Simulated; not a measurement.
Single-point calculation of Fe2Pt

System: Fe2Pt (P-3m1, 3 atoms in the cell).
Method: DFT PBEsol, scalar-relativistic, plane waves, PAW, spin-polarised.

The structure derives from a Materials Project entry. It belongs to a series of runs on one base structure; here: strain -0.1500 x Voigt [0, 0, 1, 0, 0, 0], atoms carried along. Figures and captions count atoms from 1; the log counts them from 0 in places.

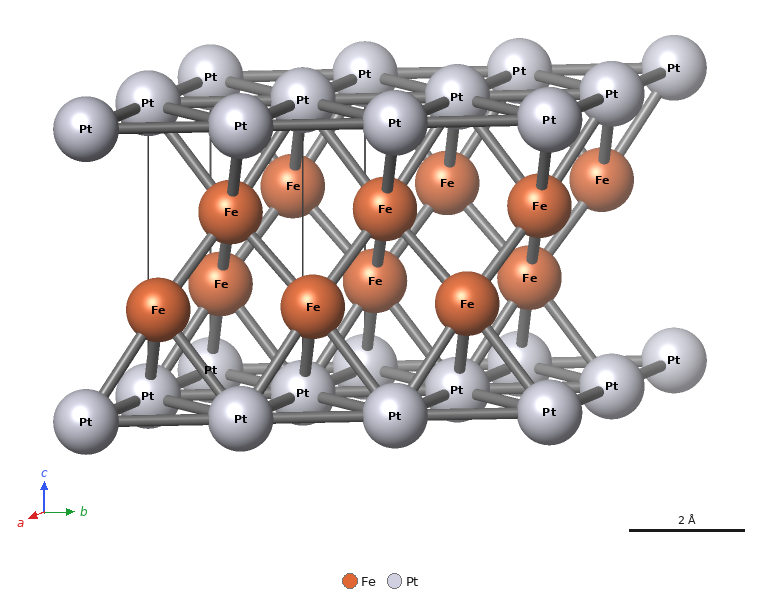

*The input geometry (ball-and-stick view of the cell of the calculation, repeated 2 × 3 × 1, seen slightly off an axis).*

Key numbers

```json
{"quantity": "outcome", "value": "converged"}
{"quantity": "space group (tolerance 0.01 Å)", "value": "P-3m1 (164)"}
{"quantity": "electrons treated", "value": "50"}
{"quantity": "free energy", "value": "−21280.1005 eV"}
{"quantity": "Fermi energy", "value": "24.231 eV"}
{"quantity": "gap on the k-point mesh", "value": "none (metallic)"}
{"quantity": "net moment of the cell", "value": "4.45 μB"}
{"quantity": "integrated absolute moment", "value": "4.55 μB"}
{"quantity": "pressure", "value": "53.57 GPa"}
{"quantity": "largest force (length of the vector)", "value": "1.800 eV/Å"}
{"quantity": "hardware", "value": "1 thread of Intel Xeon (Granite Rapids), 192 GiB of memory available, shared host"}
{"quantity": "wall time", "value": "41 s"}
{"quantity": "peak memory", "value": "0.97 GiB"}
```

Spin–orbit coupling is left out, which matters for Pt.

Input
```yaml
crystal:
  lattice:
    - [2.7145377381, 0.0, 0.0]
    - [-1.357268869, 2.3508586407, 0.0]
    - [0.0, 0.0, 5.1991867546]
  atoms:
    - { symbol: Fe, position: [0.3333333333, 0.6666666667, 0.6505854411], spin: 3.01 }
    - { symbol: Fe, position: [0.6666666667, 0.3333333333, 0.3494145589], spin: 3.01 }
    - { symbol: Pt, position: [0.0, 0.0, 0.0], spin: 0.35 }
basis:
  ecutwfc: 420
kpoints:
  mp_grid: { grid: [24, 24, 8] }
hamiltonian:
  xc: pbesol
scf:
  occupations: { method: gaussian, width: 0.15 }
output:
  forces: true
  stress: true
  eigenvalues: true
  populations: true
magnetization:
  spin_polarized: true
```

Launched with:
```bash
dft run input.yaml --threads 1 --pin off --max-ram 2560MiB --backend cpu --events-out ev --progress --plain --runs-dir out
```

What the program printed
```
Engine: dft, x86_64-unknown-linux-gnu
Pseudopotentials: kind: paw
Pseudopotential: Fe, paw, valence charge 16, recommended cutoff 420 eV (normal), Fe.paw
Pseudopotential: Pt, paw, valence charge 18, recommended cutoff 420 eV (normal), Pt.paw
Functional definition: PBEsol
  exchange = pbesol_x
  correlation = pbesol_c
Crystal: 3 atoms, lattice volume = 33.179 Å³
Basis set: ecut = 420 eV, 659 PW (Γ), exchange–correlation on 40×40×72 points (8 copies of the dense FFT grid, shifted against one another)
Bands: 34, of which v1, the nominal top of the filled ones, is band 25 counted from 1 (24 counted from 0)
Symmetry: 12 space group operations
Space group: P-3m1 (ITA 164), of the structure as read, at distance tolerance 3.2e-5 Å
Magnetic group: BNS 164.85 (UNI 1315), of the structure as read, at distance tolerance 3.2e-5 Å
k-points: 449 of 4608
Non-local potential: Fe, projectors of the file, l = 0: 3, l = 1: 2, l = 2: 3, l = 3: 1
Non-local potential: Pt, projectors of the file, l = 0: 3, l = 1: 2, l = 2: 2, l = 3: 1
PAW form: soft (Blöchl's): semilocal exchange-correlation on the pseudo side does not see the compensation charge
PAW frozen core: Fe, regenerated for the run's functional, and the local potential with it (the file was generated under x = pbe(κ = 0.804, μ = 0.2195149727645171), c = pbe(β = 0.06672455060314922))
PAW frozen core: Pt, regenerated for the run's functional, and the local potential with it (the file was generated under x = pbe(κ = 0.804, μ = 0.2195149727645171), c = pbe(β = 0.06672455060314922))
PAW one-centre angular grid: Fe, 590 points (default); XC on 64 Gauss nodes
PAW one-centre angular grid: Pt, 590 points (default); XC on 64 Gauss nodes
Initial density: superposition of atomic densities (chi_scale 0.1, normalization cell)
Starting moments: Σ|m| = 6.37 μB on 3 of 3 sites
Initial wavefunctions: pseudopotential atomic-orbital guess
Functional: x = pbesol(κ = 0.804, μ = 0.12345679012345678), c = pbesol(β = 0.046)
SCF iter   1: F=—  HF=-21279.734873 eV  |F-HF|=—  |Δ(HF+E_count)|=         —  Δρ=1.08e-1 (↑1.08e-1 ↓6.88e-2)  dr2=7.92e0  dr2_m=1.22e0  M=4.436 μB ∫|m|=4.466 μB  β_m=0.30  ethr=3.10e-3  ⟨swp⟩=5.1  Hψ=103563  notcnv=0
Mixer restart at iter 1: flushing history
preconditioner: auto → Kerker (q_TF=auto, 2.921 Å⁻¹)  [metal: Δε(μ)=0.001 eV  Ē_g=10.036 eV  σ=0.150 eV  W_gap=0.00  n_scr=10 (ndim 8)  ℏωp=32.9 eV  f_vac=0.000  D(μ)=2.29/eV (n_scr^D=22)]
spin=Collinear: Kerker preconditioning applied to the charge; magnetization (m = ρ↑ − ρ↓) channel mixes plain (no charge-response kernel on spin).
SCF iter   2: F=—  HF=-21279.033211 eV  |F-HF|=—  |Δ(HF+E_count)|=   7.02e-1  Δρ=5.50e-2 (↑5.35e-2 ↓5.50e-2)  dr2=5.57e0  dr2_m=4.09e-1  M=4.545 μB ∫|m|=4.589 μB  β_m=0.51  ethr=3.10e-3  ⟨swp⟩=2.3  Hψ=46505  notcnv=0  defer=2402
SCF iter   3: F=—  HF=-21280.175633 eV  |F-HF|=—  |Δ(HF+E_count)|=    1.14e0  Δρ=2.61e-2 (↑2.31e-2 ↓2.61e-2)  dr2=1.68e0  dr2_m=9.34e-2  M=4.438 μB ∫|m|=4.511 μB  β_m=0.60  ethr=3.10e-3  ⟨swp⟩=3.0  Hψ=51755  notcnv=0  defer=2402
SCF iter   4: F=—  HF=-21280.032508 eV  |F-HF|=—  |Δ(HF+E_count)|=   1.43e-1  Δρ=1.13e-2 (↑1.13e-2 ↓9.94e-3)  dr2=2.61e-1  dr2_m=7.49e-4  M=4.415 μB ∫|m|=4.512 μB  β_m=0.75  ethr=3.10e-3  ⟨swp⟩=2.2  Hψ=43059  notcnv=0  defer=2409
SCF iter   5: F=—  HF=-21280.090575 eV  |F-HF|=—  |Δ(HF+E_count)|=   5.81e-2  Δρ=6.88e-3 (↑6.60e-3 ↓6.88e-3)  dr2=4.54e-2  dr2_m=1.52e-4  M=4.417 μB ∫|m|=4.509 μB  β_m=0.88  ethr=5.21e-4  ⟨swp⟩=2.1  Hψ=53574  notcnv=0  defer=2399
SCF iter   6: F=—  HF=-21280.101192 eV  |F-HF|=—  |Δ(HF+E_count)|=   1.06e-2  Δρ=2.57e-3 (↑2.57e-3 ↓1.66e-3)  dr2=5.35e-3  dr2_m=8.53e-5  M=4.459 μB ∫|m|=4.553 μB  β_m=0.86  ethr=9.07e-5  ⟨swp⟩=2.0  Hψ=48131  notcnv=0  defer=2398
SCF iter   7: F=—  HF=-21280.100656 eV  |F-HF|=—  |Δ(HF+E_count)|=   5.36e-4  Δρ=1.17e-3 (↑1.17e-3 ↓7.09e-4)  dr2=1.08e-3  dr2_m=1.83e-5  M=4.455 μB ∫|m|=4.549 μB  β_m=0.93  ethr=1.07e-5  ⟨swp⟩=1.1  Hψ=36706  notcnv=0  defer=2385
SCF iter   8: F=—  HF=-21280.100510 eV  |F-HF|=—  |Δ(HF+E_count)|=   1.47e-4  Δρ=1.47e-4 (↑1.47e-4 ↓6.30e-5)  dr2=2.09e-5  dr2_m=1.18e-6  M=4.452 μB ∫|m|=4.546 μB  β_m=0.97  ethr=2.15e-6  ⟨swp⟩=2.1  Hψ=35979  notcnv=0  defer=2385
SCF iter   9: F=—  HF=-21280.100506 eV  |F-HF|=—  |Δ(HF+E_count)|=   3.90e-6  Δρ=2.78e-5 (↑1.68e-5 ↓2.78e-5)  dr2=4.54e-7  dr2_m=2.23e-8  M=4.452 μB ∫|m|=4.546 μB  β_m=0.98  ethr=4.19e-8  ⟨swp⟩=2.2  Hψ=42571  notcnv=0  defer=2385
SCF iter  10: F=—  HF=-21280.100506 eV  |F-HF|=—  |Δ(HF+E_count)|=   2.70e-8  Δρ=1.39e-5 (↑1.39e-5 ↓8.58e-6)  dr2=1.93e-7  dr2_m=3.75e-9  M=4.452 μB ∫|m|=4.546 μB  β_m=0.99  ethr=9.07e-10  ⟨swp⟩=2.0  Hψ=41006  notcnv=0  defer=2385
SCF iter  11: F=—  HF=-21280.100506 eV  |F-HF|=—  |Δ(HF+E_count)|=   1.78e-8  Δρ=1.84e-6 (↑1.84e-6 ↓1.40e-6)  dr2=3.26e-9  dr2_m=4.64e-11  M=4.452 μB ∫|m|=4.546 μB  β_m=1.00  ethr=3.86e-10  ⟨swp⟩=2.0  Hψ=35390  notcnv=0  defer=2385
SCF iter  12: F=-21280.100506 eV  HF=-21280.100506 eV  |F-HF|=7.50e-9  |Δ(HF+E_count)|=  9.46e-11  Δρ=2.07e-6 (↑1.61e-6 ↓2.07e-6)  dr2=7.90e-9  dr2_m=2.39e-11  M=4.452 μB ∫|m|=4.546 μB  ethr=6.51e-12  ⟨swp⟩=7.5  Hψ=112759  notcnv=0
SCF 1 converged in 12 iterations: F = -21280.100506 eV  dr2 = 7.90e-9
  greatest PAW one-centre occupation: 1.003 electrons in one spin orbital (limit 2), on the Fe atom at site 1 (counted from 0), in its partial waves of l = 1
```

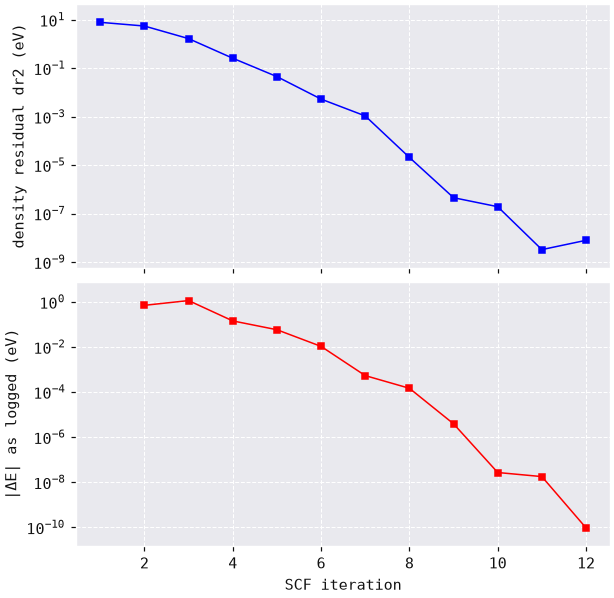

*Convergence of the self-consistent field: density residual dr2 and size of the energy change against the SCF iteration.*

The residual comes down, with one marked jump up, by a factor of about 2.5, at step 12.

```
SCF converged after 12 iterations
Magnetization: 4.4520 μB (27.2260 up, 22.7740 down)
Absolute magnetization: 4.5467 μB (∫|ρ↑−ρ↓|, with the PAW one-centre terms)
Spin contamination: 0.0712 ħ² per cell (⟨S²⟩ above its minimum at these occupations)
Per-site moments (μB) at R_I (Å): [(2.060464401564415, 0.9138625163694142), (2.0604644015644156, 0.9138625163694142), (0.21269092170782447, 0.9897020859188468)]
Free energy (F): -21280.100506 eV
Harris-Foulkes:  -21280.100506 eV  (|F-HF|=7.50e-9)
Internal energy: -21280.074502 eV  (E = F + TS)
E sigma→0 (E₀):  -21280.087504 eV
Entropy (-TS):   -0.026004 eV (-8.668 meV/atom)
Fermi energy:    24.231193 eV
--- Per-component energies (eV) ---
  E_band       = -386.746916
  E_kinetic    = 1359.839030
  E_local      = -5224.897857  (includes V_loc(G=0)·N_el)
  E_nonlocal   = 644.047052
  E_hartree    = 2169.573559
  E_xc         = -501.241355
  E_vxc        = -614.127858  (∫ρ·V_xc dr)
  E_paw        = -11989.041278  (= ΣΔE_a)
  E_vpaw       = -890.758796  (= ΣTr[D̂ρ^β])
  E_aug_tail   = 0.002002  (compensation charges beyond the density's cutoff)
  E_ewald      = -7739.001041
  E_core_change = 0.645385  (= ΣΔE_core)
  E_smearing   = -0.026004  (= −TS)
  E_closure    = 0.000000  (closes the sum)
  Σ components = -21280.100506   (vs F -21280.100506, Δ=0.00e0)
--- Forces (eV/Å), atoms counted from 1 ---
  atom   1  Fe    -0.00000000    -0.00000000    -1.79975463
  atom   2  Fe     0.00000000     0.00000000     1.79975463
  atom   3  Pt     0.00000000    -0.00000000     0.00000000
  max |Σ_I F_I| component: 5.55e-17 eV/Å
--- Stress (GPa, compression-positive) ---
       36.686138       0.000000       0.000000
       -0.000000      36.686138      -0.000000
        0.000000      -0.000000      87.335076
  P = ⅓ Tr σ = 53.5691 GPa (535.691 kbar)
--- Band table (eV; the first three rows and the last of 898) ---
  k-point 0 ↑: bands = ["-75.1849", "-63.8381", "-63.6643", "-30.2878", "-30.0483", "-29.9426", "-29.9426", "-29.7682", "-29.7682", "-29.2858", "-29.1658", "-29.1658", "13.2582", "16.3208", "18.4401", "18.9643", "18.9643", "20.0176", "20.0176", "20.9533", "20.9533", "22.2899", "22.3409", "23.1486", "23.1486", "23.2278", "23.2278", "23.5103", "23.7272", "23.7272", "38.4715", "39.8390", "40.8728", "44.1236"]
  k-point 1 ↑: bands = ["-75.1849", "-63.8382", "-63.6642", "-30.3188", "-30.0036", "-29.9440", "-29.9440", "-29.7662", "-29.7662", "-29.2996", "-29.1663", "-29.1663", "13.3375", "16.3120", "18.2955", "18.9866", "18.9866", "20.0067", "20.0067", "21.0348", "21.0348", "21.5307", "22.6014", "22.7321", "22.7321", "23.1659", "23.1659", "24.1308", "24.1308", "24.2524", "38.2463", "39.1955", "41.6550", "43.1800"]
  k-point 2 ↑: bands = ["-75.1849", "-63.8385", "-63.6640", "-30.3714", "-29.9475", "-29.9475", "-29.9139", "-29.7615", "-29.7615", "-29.3371", "-29.1675", "-29.1675", "13.5508", "16.2965", "17.8600", "19.0317", "19.0317", "20.0367", "20.0367", "21.0516", "21.1825", "21.1825", "22.1992", "22.1992", "22.4738", "23.0216", "23.0216", "24.6288", "24.6288", "25.5553", "37.3774", "38.6204", "42.4133", "43.0022"]
  k-point 448 ↓: bands = ["-75.0165", "-61.2842", "-61.2842", "-29.3908", "-29.3908", "-29.3524", "-27.8403", "-27.8403", "-27.6741", "-27.3774", "-27.3730", "-27.3730", "18.1706", "18.1706", "18.8193", "18.8193", "19.0003", "20.9917", "21.8963", "21.8963", "22.1322", "24.3018", "24.3018", "24.6856", "25.6704", "25.9220", "25.9220", "29.2439", "29.9684", "29.9684", "30.4973", "32.5577", "32.5577", "40.5939"]
--- Löwdin populations: 3 sites ---
  site symbol       q [e]    m [muB]
     0     Fe     15.7832     2.1409
     1     Fe     15.7832     2.1409
     2     Pt     17.8923     0.2415
  spilling = 0.010826 (of n_electrons = 50.000000)
```

File populations.tsv
```
# site	symbol	l	j	q_up	q_dn
# orbitals = lowdin
# n_electrons = 50.000000
# spilling = 0.010826
0	Fe	0_3S	-	0.990105	0.990283
0	Fe	0_4S	-	0.431295	0.442051
0	Fe	1_3P	-	2.997727	2.997006
0	Fe	2_3D	-	4.542903	2.391833
1	Fe	0_3S	-	0.990105	0.990283
1	Fe	0_4S	-	0.431295	0.442051
1	Fe	1_3P	-	2.997727	2.997006
1	Fe	2_3D	-	4.542903	2.391833
2	Pt	0_5S	-	0.985294	0.985225
2	Pt	0_6S	-	0.503579	0.513932
2	Pt	1_5P	-	2.996940	2.996045
2	Pt	2_5D	-	4.581119	4.330181
```

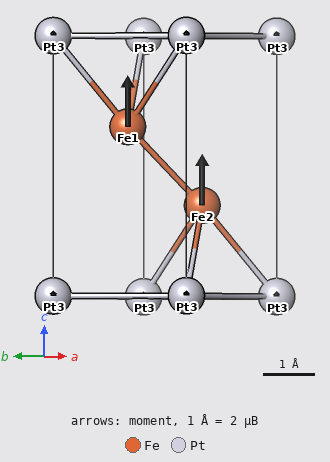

*Magnetic moments of the sites as black arrows (ball-and-stick view of the cell of the calculation, seen at an oblique angle; atoms are numbered from 1 in the order of the input); small moments hardly show. The run is collinear, so the axis drawn is arbitrary.*

Site moments: Fe1, Fe2 (2.06 μB); Pt3 (0.21 μB). They are counted near the atoms and needn't add up to the moment of the cell.

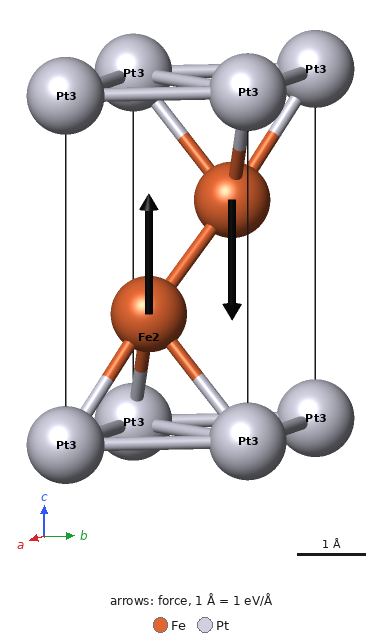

*Forces on the atoms as black arrows (ball-and-stick view of the cell of the calculation, seen slightly off an axis; atoms are numbered from 1 in the order of the input).*

The largest act on Fe1, Fe2 (1.80 eV/Å). The geometry is not a stationary point of this energy.
